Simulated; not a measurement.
# AlO2 (quartet): PBE, revPBE, r2SCAN, PBE0, B3LYP over vertical spin and charge gaps and displaced geometries, cc-pVDZ

Aim: run AlO2 (quartet) with these functionals over vertical spin and charge gaps and displaced geometries, and hold them against the top wave-function level at the same points.

Program: an electronic-structure code, Gaussian basis. Level of theory: cc-pVDZ, all electrons in the functionals. These are calculated values, not measurements.

To be run: PBE, revPBE, r2SCAN, PBE0, B3LYP, at charge 0, quartet; charge 0, doublet; charge 0, sextet; charge 1, triplet; charge 1, quintet; displaced geometry v1; displaced geometry v2 (not every functional at every point).

38 further runs of the same task are left out: 17 for a known fault of the program, 11 that didn't finish, 10 set aside as unsound or not needed.

### Step 1. The system

The geometry is a PBE0/def2-TZVP stationary point (not a proven minimum).

3 atoms, charge 0, spin multiplicity 4.

Atoms are counted from 1 here; the program's logs count them from 0.

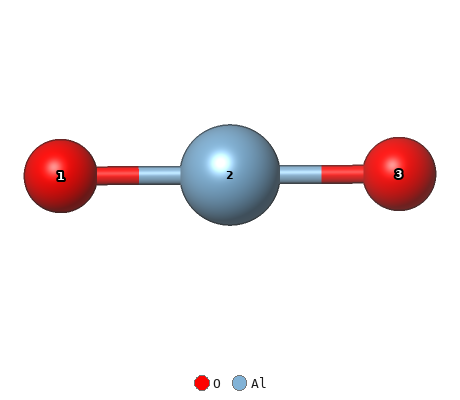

The geometry (oxygen red, aluminium light blue); atoms are numbered from 1 in the order of the file.

No dispersion term is added. B3LYP takes the VWN-RPA correlation.

The geometry shown and the zero of energy belong to the point charge 0, quartet. The yardstick, UCCSDT(Q), and other wave-function levels (R restricted, U unrestricted, valence and pair active spaces) come from earlier runs.

### Step 2. PBE, charge 0, quartet

File in.yaml:

```yaml
crystal:
  periodic: [false, false, false]
  atoms:
    - {symbol: O, position_ang: [0.000000, 0.000000, 1.781800]}
    - {symbol: Al, position_ang: [0.000000, 0.000000, 0.000000]}
    - {symbol: O, position_ang: [0.000000, 0.000000, -1.781800]}
basis:
  gaussian: {orbitals: cc-pVDZ}
magnetization: {spin_polarized: true, initial_magnetization: 3}
hamiltonian: {xc: {name: PBE}}
output: {orbitals: {seedname: orbitals}}
```

The run is started by

```console
> dft run in.yaml --threads 1 --pin off --events-out ev --progress --plain --max-ram 2393MiB
```

The log of the run, cut to the lines that bear on the results:

```text
Functional definition: PBE
  name "PBE"
  cite "Perdew, Burke & Ernzerhof, Phys. Rev. Lett. 77, 3865 (1996) doi:10.1103/PhysRevLett.77.3865"
  parent pbe
[...]
523 factors; their error is unknown
[...]
mean field -10678.60111021 eV, -392.4313525846 hartree, gradient 5.2e-6 eV, S^2 3.754635; 22 other end points of the search recorded, 0 dependent functions left out
reference -10678.60114334 eV, -392.4313538019 hartree; 16, 13 occupied and 30, 33 virtual orbitals, 523 factors
Total energy: -10678.60114334 eV, -392.4313538019 hartree
```

Wall time 11 s (1 thread of Arm Neoverse V1, shared host).

From the report: ⟨S²⟩ of the determinant 3.755 (pure quartet: 3.75).

### Step 3. PBE, charge 0, doublet

in.yaml, as its differences from that of step 2:

```diff
@@ -8,3 +8,3 @@
   gaussian: {orbitals: cc-pVDZ}
-magnetization: {spin_polarized: true, initial_magnetization: 3}
+magnetization: {spin_polarized: true, initial_magnetization: 1}
 hamiltonian: {xc: {name: PBE}}
```

Same command.

The log of the run, cut to the lines that bear on the results:

```text
Functional definition: PBE
  name "PBE"
  cite "Perdew, Burke & Ernzerhof, Phys. Rev. Lett. 77, 3865 (1996) doi:10.1103/PhysRevLett.77.3865"
  parent pbe
[...]
523 factors; their error is unknown
[...]
mean field -10681.36355222 eV, -392.5328704558 hartree, gradient 1.3e-6 eV, S^2 0.770517; 6 other end points of the search recorded, 0 dependent functions left out
reference -10681.36358647 eV, -392.5328717144 hartree; 15, 14 occupied and 31, 32 virtual orbitals, 523 factors
Total energy: -10681.36358647 eV, -392.5328717144 hartree
```

Wall time 3 s (1 thread of Arm Neoverse V1, shared host).

From the report: ⟨S²⟩ of the determinant 0.771 (pure doublet: 0.75).

From charge 0, quartet: -63.7 kcal/mol.

### Step 4. PBE, charge 0, sextet

in.yaml, as its differences from that of step 3:

```diff
@@ -8,3 +8,3 @@
   gaussian: {orbitals: cc-pVDZ}
-magnetization: {spin_polarized: true, initial_magnetization: 1}
+magnetization: {spin_polarized: true, initial_magnetization: 5}
 hamiltonian: {xc: {name: PBE}}
```

Same command.

The log of the run, cut to the lines that bear on the results:

```text
Functional definition: PBE
  name "PBE"
  cite "Perdew, Burke & Ernzerhof, Phys. Rev. Lett. 77, 3865 (1996) doi:10.1103/PhysRevLett.77.3865"
  parent pbe
[...]
523 factors; their error is unknown
[...]
mean field -10673.37084119 eV, -392.2391437433 hartree, gradient 2.3e-7 eV, S^2 8.757082; 15 other end points of the search recorded, 0 dependent functions left out
reference -10673.37087959 eV, -392.2391451542 hartree; 17, 12 occupied and 29, 34 virtual orbitals, 523 factors
Total energy: -10673.37087959 eV, -392.2391451542 hartree
```

Wall time 8.5 s (1 thread of Arm Neoverse V1, shared host).

From the report: ⟨S²⟩ of the determinant 8.757 (pure sextet: 8.75).

From charge 0, quartet: +120.6 kcal/mol.

### Step 5. PBE, charge 1, triplet

in.yaml, as its differences from that of step 4:

```diff
@@ -8,3 +8,4 @@
   gaussian: {orbitals: cc-pVDZ}
-magnetization: {spin_polarized: true, initial_magnetization: 5}
+total_charge: 1
+magnetization: {spin_polarized: true, initial_magnetization: 2}
 hamiltonian: {xc: {name: PBE}}
```

The command is unchanged.

The log of the run, cut to the lines that bear on the results:

```text
Functional definition: PBE
  name "PBE"
  cite "Perdew, Burke & Ernzerhof, Phys. Rev. Lett. 77, 3865 (1996) doi:10.1103/PhysRevLett.77.3865"
  parent pbe
[...]
523 factors; their error is unknown
[...]
mean field -10670.86251169 eV, -392.1469643340 hartree, gradient 4.4e-6 eV, S^2 2.016010; 19 other end points of the search recorded, 0 dependent functions left out
reference -10670.86254887 eV, -392.1469657007 hartree; 15, 13 occupied and 31, 33 virtual orbitals, 523 factors
Total energy: -10670.86254887 eV, -392.1469657007 hartree
```

Wall time 8.5 s (1 thread of Arm Neoverse V1, shared host).

From the report: ⟨S²⟩ of the determinant 2.016 (pure triplet: 2.00).

From charge 0, quartet: +178.5 kcal/mol.

### Step 6. PBE, charge 1, quintet

in.yaml, as its differences from that of step 5:

```diff
@@ -9,3 +9,3 @@
 total_charge: 1
-magnetization: {spin_polarized: true, initial_magnetization: 2}
+magnetization: {spin_polarized: true, initial_magnetization: 4}
 hamiltonian: {xc: {name: PBE}}
```

Same command.

The log of the run, cut to the lines that bear on the results:

```text
Functional definition: PBE
  name "PBE"
  cite "Perdew, Burke & Ernzerhof, Phys. Rev. Lett. 77, 3865 (1996) doi:10.1103/PhysRevLett.77.3865"
  parent pbe
[...]
523 factors; their error is unknown
[...]
mean field -10667.44765646 eV, -392.0214707191 hartree, gradient 6.6e-7 eV, S^2 6.008050; 11 other end points of the search recorded, 0 dependent functions left out
reference -10667.44769300 eV, -392.0214720618 hartree; 16, 12 occupied and 30, 34 virtual orbitals, 523 factors
Total energy: -10667.44769300 eV, -392.0214720618 hartree
```

It took 6.5 s on 1 thread of Arm Neoverse V1, shared host.

From the report: ⟨S²⟩ of the determinant 6.008 (pure quintet: 6.00).

From charge 0, quartet: +257.2 kcal/mol.

### Step 7. PBE, displaced geometry v1

File in.yaml:

```yaml
crystal:
  periodic: [false, false, false]
  atoms:
    - {symbol: O, position_ang: [-0.015433, -0.009008, 1.803440]}
    - {symbol: Al, position_ang: [-0.016266, -0.025151, 0.010487]}
    - {symbol: O, position_ang: [0.031698, 0.034159, -1.813927]}
basis:
  gaussian: {orbitals: cc-pVDZ}
magnetization: {spin_polarized: true, initial_magnetization: 3}
hamiltonian: {xc: {name: PBE}}
output: {orbitals: {seedname: orbitals}}
```

The command is unchanged.

The log of the run, cut to the lines that bear on the results:

```text
Functional definition: PBE
  name "PBE"
  cite "Perdew, Burke & Ernzerhof, Phys. Rev. Lett. 77, 3865 (1996) doi:10.1103/PhysRevLett.77.3865"
  parent pbe
[...]
523 factors; their error is unknown
[...]
mean field -10678.65272030 eV, -392.4332492201 hartree, gradient 8.4e-6 eV, S^2 3.755038; 4 other end points of the search recorded, 0 dependent functions left out
reference -10678.65275358 eV, -392.4332504431 hartree; 16, 13 occupied and 30, 33 virtual orbitals, 523 factors
Total energy: -10678.65275358 eV, -392.4332504431 hartree
```

Wall time 37 s (1 thread of Arm Neoverse V1, shared host).

From the report: ⟨S²⟩ of the determinant 3.755 (pure quartet: 3.75).

From charge 0, quartet: -1.2 kcal/mol.

### Step 8. PBE, displaced geometry v2

File in.yaml:

```yaml
crystal:
  periodic: [false, false, false]
  atoms:
    - {symbol: O, position_ang: [0.084376, 0.005225, 1.776798]}
    - {symbol: Al, position_ang: [-0.080498, 0.013599, 0.006591]}
    - {symbol: O, position_ang: [-0.003878, -0.018825, -1.783389]}
basis:
  gaussian: {orbitals: cc-pVDZ}
magnetization: {spin_polarized: true, initial_magnetization: 3}
hamiltonian: {xc: {name: PBE}}
output: {orbitals: {seedname: orbitals}}
```

Same command.

The log of the run, cut to the lines that bear on the results:

```text
Functional definition: PBE
  name "PBE"
  cite "Perdew, Burke & Ernzerhof, Phys. Rev. Lett. 77, 3865 (1996) doi:10.1103/PhysRevLett.77.3865"
  parent pbe
[...]
523 factors; their error is unknown
[...]
mean field -10678.64052291 eV, -392.4328009743 hartree, gradient 5.8e-6 eV, S^2 3.755175; 15 other end points of the search recorded, 0 dependent functions left out
reference -10678.64055690 eV, -392.4328022237 hartree; 16, 13 occupied and 30, 33 virtual orbitals, 523 factors
Total energy: -10678.64055690 eV, -392.4328022237 hartree
```

It took 33 s on 1 thread of Arm Neoverse V1, shared host.

From the report: ⟨S²⟩ of the determinant 3.755 (pure quartet: 3.75).

From charge 0, quartet: -0.9 kcal/mol.

### Step 9. revPBE, charge 0, quartet

File in.yaml:

```yaml
crystal:
  periodic: [false, false, false]
  atoms:
    - {symbol: O, position_ang: [0.000000, 0.000000, 1.781800]}
    - {symbol: Al, position_ang: [0.000000, 0.000000, 0.000000]}
    - {symbol: O, position_ang: [0.000000, 0.000000, -1.781800]}
basis:
  gaussian: {orbitals: cc-pVDZ}
magnetization: {spin_polarized: true, initial_magnetization: 3}
hamiltonian: {xc: {name: revPBE}}
```

The command is unchanged.

The log of the run, cut to the lines that bear on the results:

```text
Functional definition: revPBE
  name "revPBE"
  cite "Zhang & Yang, Phys. Rev. Lett. 80, 890 (1998) doi:10.1103/PhysRevLett.80.890"
  cite "Perdew, Burke & Ernzerhof, Phys. Rev. Lett. 77, 3865 (1996) doi:10.1103/PhysRevLett.77.3865"
[...]
523 factors; their error is unknown
[...]
mean field -10683.91185924 eV, -392.6265190116 hartree, gradient 4.7e-6 eV, S^2 3.754116; 21 other end points of the search recorded, 0 dependent functions left out
reference -10683.91190054 eV, -392.6265205292 hartree; 16, 13 occupied and 30, 33 virtual orbitals, 523 factors
Total energy: -10683.91190054 eV, -392.6265205292 hartree
```

Run time: 12 s. Hardware: 1 thread of Arm Neoverse V1, shared host.

From the report: ⟨S²⟩ of the determinant 3.754 (pure quartet: 3.75).

### Step 10. revPBE, charge 1, triplet

in.yaml, as its differences from that of step 9:

```diff
@@ -8,3 +8,4 @@
   gaussian: {orbitals: cc-pVDZ}
-magnetization: {spin_polarized: true, initial_magnetization: 3}
+total_charge: 1
+magnetization: {spin_polarized: true, initial_magnetization: 2}
 hamiltonian: {xc: {name: revPBE}}
```

The command is unchanged.

The log of the run, cut to the lines that bear on the results:

```text
Functional definition: revPBE
  name "revPBE"
  cite "Zhang & Yang, Phys. Rev. Lett. 80, 890 (1998) doi:10.1103/PhysRevLett.80.890"
  cite "Perdew, Burke & Ernzerhof, Phys. Rev. Lett. 77, 3865 (1996) doi:10.1103/PhysRevLett.77.3865"
[...]
523 factors; their error is unknown
[...]
mean field -10676.23591804 eV, -392.3444333753 hartree, gradient 2.8e-6 eV, S^2 2.015401; 19 other end points of the search recorded, 0 dependent functions left out
reference -10676.23596417 eV, -392.3444350705 hartree; 15, 13 occupied and 31, 33 virtual orbitals, 523 factors
Total energy: -10676.23596417 eV, -392.3444350705 hartree
```

It took 10 s on 1 thread of Arm Neoverse V1, shared host.

From the report: ⟨S²⟩ of the determinant 2.015 (pure triplet: 2.00).

From charge 0, quartet: +177.0 kcal/mol.

### Step 11. revPBE, displaced geometry v1

File in.yaml:

```yaml
crystal:
  periodic: [false, false, false]
  atoms:
    - {symbol: O, position_ang: [-0.015433, -0.009008, 1.803440]}
    - {symbol: Al, position_ang: [-0.016266, -0.025151, 0.010487]}
    - {symbol: O, position_ang: [0.031698, 0.034159, -1.813927]}
basis:
  gaussian: {orbitals: cc-pVDZ}
magnetization: {spin_polarized: true, initial_magnetization: 3}
hamiltonian: {xc: {name: revPBE}}
```

The command is unchanged.

The log of the run, cut to the lines that bear on the results:

```text
Functional definition: revPBE
  name "revPBE"
  cite "Zhang & Yang, Phys. Rev. Lett. 80, 890 (1998) doi:10.1103/PhysRevLett.80.890"
  cite "Perdew, Burke & Ernzerhof, Phys. Rev. Lett. 77, 3865 (1996) doi:10.1103/PhysRevLett.77.3865"
[...]
523 factors; their error is unknown
[...]
mean field -10683.97265738 eV, -392.6287533018 hartree, gradient 9.5e-6 eV, S^2 3.754514; 4 other end points of the search recorded, 0 dependent functions left out
reference -10683.97269889 eV, -392.6287548275 hartree; 16, 13 occupied and 30, 33 virtual orbitals, 523 factors
Total energy: -10683.97269889 eV, -392.6287548275 hartree
```

It took 42 s on 1 thread of Arm Neoverse V1, shared host.

From the report: ⟨S²⟩ of the determinant 3.755 (pure quartet: 3.75).

From charge 0, quartet: -1.4 kcal/mol.

### Step 12. r2SCAN, charge 0, quartet

File in.yaml:

```yaml
crystal:
  periodic: [false, false, false]
  atoms:
    - {symbol: O, position_ang: [0.000000, 0.000000, 1.781800]}
    - {symbol: Al, position_ang: [0.000000, 0.000000, 0.000000]}
    - {symbol: O, position_ang: [0.000000, 0.000000, -1.781800]}
basis:
  gaussian: {orbitals: cc-pVDZ}
magnetization: {spin_polarized: true, initial_magnetization: 3}
hamiltonian: {xc: {name: r2SCAN}}
output: {forces: true}
```

The command is unchanged.

The log of the run:

```text
Functional definition: r2SCAN
  name "r2SCAN"
  cite "Furness, Kaplan, Ning, Perdew & Sun, J. Phys. Chem. Lett. 11, 8208 (2020) doi:10.1021/acs.jpclett.0c02405"
  cite "Furness, Kaplan, Ning, Perdew & Sun, J. Phys. Chem. Lett. 11, 9248 (2020) doi:10.1021/acs.jpclett.0c03077"
  parent r2scan
  parameter k0 = 0.174
  parameter k1 = 0.065
  parameter a1 = 4.9479
  exchange = r2scan_x(k0 = k0, k1 = k1, a1 = a1)
  correlation = r2scan_c
523 factors; their error is unknown
mean field evaluation 1: about -10679.5824 eV, gradient 3.0e1 eV
mean field evaluation 2: about -10659.5617 eV, gradient 7.2e1 eV
mean field evaluation 4: about -10683.3067 eV, gradient 1.2e0 eV
mean field evaluation 8: about -10683.3080 eV, gradient 1.2e0 eV
mean field evaluation 16: about -10683.3347 eV, gradient 4.9e0 eV
mean field evaluation 32: about -10683.2949 eV, gradient 1.4e0 eV
mean field evaluation 64: about -10683.0275 eV, gradient 6.7e0 eV
mean field evaluation 96: about -10682.6854 eV, gradient 1.6e0 eV
mean field evaluation 128: about -10683.7190 eV, gradient 2.0e0 eV
mean field -10683.93574791 eV, -392.6273969038 hartree, gradient 2.0e-6 eV, S^2 3.757279; 17 other end points of the search recorded, 0 dependent functions left out
the calculation of the forces begins
reference -10683.93576199 eV, -392.6273974213 hartree; 16, 13 occupied and 30, 33 virtual orbitals, 523 factors
Total energy: -10683.93576199 eV, -392.6273974213 hartree
Atom 0 at     0.000000     0.000000     1.781800 Å, force     0.000000     0.000000     0.989140 eV/Å
Atom 1 at     0.000000     0.000000     0.000000 Å, force    -0.000000    -0.000000    -0.000000 eV/Å
Atom 2 at     0.000000     0.000000    -1.781800 Å, force     0.000000     0.000000    -0.989140 eV/Å
Dipole moment:     0.000000     0.000000    -0.000000 e Å
```

It took 27 s on 1 thread of Arm Neoverse V1, shared host.

From the report: ⟨S²⟩ of the determinant 3.757 (pure quartet: 3.75).

### Step 13. r2SCAN, charge 0, doublet

in.yaml, as its differences from that of step 12:

```diff
@@ -8,3 +8,3 @@
   gaussian: {orbitals: cc-pVDZ}
-magnetization: {spin_polarized: true, initial_magnetization: 3}
+magnetization: {spin_polarized: true, initial_magnetization: 1}
 hamiltonian: {xc: {name: r2SCAN}}
```

The command is unchanged.

The log of the run:

```text
Functional definition: r2SCAN
  name "r2SCAN"
  cite "Furness, Kaplan, Ning, Perdew & Sun, J. Phys. Chem. Lett. 11, 8208 (2020) doi:10.1021/acs.jpclett.0c02405"
  cite "Furness, Kaplan, Ning, Perdew & Sun, J. Phys. Chem. Lett. 11, 9248 (2020) doi:10.1021/acs.jpclett.0c03077"
  parent r2scan
  parameter k0 = 0.174
  parameter k1 = 0.065
  parameter a1 = 4.9479
  exchange = r2scan_x(k0 = k0, k1 = k1, a1 = a1)
  correlation = r2scan_c
523 factors; their error is unknown
mean field evaluation 1: about -10676.4804 eV, gradient 4.7e1 eV
mean field evaluation 2: about -10599.4001 eV, gradient 1.3e2 eV
mean field evaluation 4: about -10686.2615 eV, gradient 3.2e0 eV
mean field evaluation 8: about -10686.3152 eV, gradient 7.5e-2 eV
mean field evaluation 16: about -10686.2780 eV, gradient 2.6e-4 eV
mean field evaluation 32: about -10685.6589 eV, gradient 9.6e-4 eV
mean field -10686.27795716 eV, -392.7134715064 hartree, gradient 8.0e-6 eV, S^2 0.805030; 7 other end points of the search recorded, 0 dependent functions left out
the calculation of the forces begins
reference -10686.27797203 eV, -392.7134720526 hartree; 15, 14 occupied and 31, 32 virtual orbitals, 523 factors
Total energy: -10686.27797203 eV, -392.7134720526 hartree
Atom 0 at     0.000000     0.000000     1.781800 Å, force    -0.000000    -0.000000    -2.505558 eV/Å
Atom 1 at     0.000000     0.000000     0.000000 Å, force     0.000000     0.000000     0.000000 eV/Å
Atom 2 at     0.000000     0.000000    -1.781800 Å, force    -0.000000     0.000000     2.505558 eV/Å
Dipole moment:     0.000000     0.000000    -0.000000 e Å
```

Wall time 13 s (1 thread of Arm Neoverse V1, shared host).

From the report: ⟨S²⟩ of the determinant 0.805 (pure doublet: 0.75).

From charge 0, quartet: -54.0 kcal/mol.

### Step 14. r2SCAN, charge 0, sextet

in.yaml, as its differences from that of step 13:

```diff
@@ -8,4 +8,3 @@
   gaussian: {orbitals: cc-pVDZ}
-magnetization: {spin_polarized: true, initial_magnetization: 1}
+magnetization: {spin_polarized: true, initial_magnetization: 5}
 hamiltonian: {xc: {name: r2SCAN}}
-output: {forces: true}
```

The command is unchanged.

The log of the run, cut to the lines that bear on the results:

```text
Functional definition: r2SCAN
  name "r2SCAN"
  cite "Furness, Kaplan, Ning, Perdew & Sun, J. Phys. Chem. Lett. 11, 8208 (2020) doi:10.1021/acs.jpclett.0c02405"
  cite "Furness, Kaplan, Ning, Perdew & Sun, J. Phys. Chem. Lett. 11, 9248 (2020) doi:10.1021/acs.jpclett.0c03077"
  parent r2scan
[...]
523 factors; their error is unknown
[...]
mean field -10678.71912945 eV, -392.4356897113 hartree, gradient 6.5e-6 eV, S^2 8.765307; 18 other end points of the search recorded, 0 dependent functions left out
reference -10678.71914471 eV, -392.4356902722 hartree; 17, 12 occupied and 29, 34 virtual orbitals, 523 factors
Total energy: -10678.71914471 eV, -392.4356902722 hartree
```

Run time: 33 s. Hardware: 1 thread of Arm Neoverse V1, shared host.

From the report: ⟨S²⟩ of the determinant 8.765 (pure sextet: 8.75).

From charge 0, quartet: +120.3 kcal/mol.

### Step 15. r2SCAN, charge 1, triplet

in.yaml, as its differences from that of step 14:

```diff
@@ -8,3 +8,5 @@
   gaussian: {orbitals: cc-pVDZ}
-magnetization: {spin_polarized: true, initial_magnetization: 5}
+total_charge: 1
+magnetization: {spin_polarized: true, initial_magnetization: 2}
 hamiltonian: {xc: {name: r2SCAN}}
+output: {forces: true}
```

The command is unchanged.

The log of the run:

```text
Functional definition: r2SCAN
  name "r2SCAN"
  cite "Furness, Kaplan, Ning, Perdew & Sun, J. Phys. Chem. Lett. 11, 8208 (2020) doi:10.1021/acs.jpclett.0c02405"
  cite "Furness, Kaplan, Ning, Perdew & Sun, J. Phys. Chem. Lett. 11, 9248 (2020) doi:10.1021/acs.jpclett.0c03077"
  parent r2scan
  parameter k0 = 0.174
  parameter k1 = 0.065
  parameter a1 = 4.9479
  exchange = r2scan_x(k0 = k0, k1 = k1, a1 = a1)
  correlation = r2scan_c
523 factors; their error is unknown
mean field evaluation 1: about -10660.6111 eV, gradient 5.8e1 eV
mean field evaluation 2: about -10577.3286 eV, gradient 1.3e2 eV
mean field evaluation 4: about -10675.5082 eV, gradient 3.5e0 eV
mean field evaluation 8: about -10675.5680 eV, gradient 8.4e-1 eV
mean field evaluation 16: about -10675.5354 eV, gradient 4.6e-2 eV
mean field evaluation 32: about -10676.1460 eV, gradient 1.9e-5 eV
mean field evaluation 64: about -10675.0611 eV, gradient 3.0e0 eV
mean field evaluation 96: about -10675.6639 eV, gradient 1.0e0 eV
mean field evaluation 128: about -10675.9012 eV, gradient 1.7e0 eV
mean field -10676.14596140 eV, -392.3411275296 hartree, gradient 1.5e-6 eV, S^2 2.015136; 14 other end points of the search recorded, 0 dependent functions left out
the calculation of the forces begins
reference -10676.14597712 eV, -392.3411281075 hartree; 15, 13 occupied and 31, 33 virtual orbitals, 523 factors
Total energy: -10676.14597712 eV, -392.3411281075 hartree
Atom 0 at     0.000000     0.000000     1.781800 Å, force    -0.000000    -0.000000    -0.659146 eV/Å
Atom 1 at     0.000000     0.000000     0.000000 Å, force     0.000000     0.000000     0.000000 eV/Å
Atom 2 at     0.000000     0.000000    -1.781800 Å, force    -0.000000    -0.000000     0.659146 eV/Å
Dipole moment:     0.000000     0.000000    -0.000000 e Å
```

Wall time 21 s (1 thread of Arm Neoverse V1, shared host).

From the report: ⟨S²⟩ of the determinant 2.015 (pure triplet: 2.00).

From charge 0, quartet: +179.6 kcal/mol.

(Continued in part 2 of 3.)
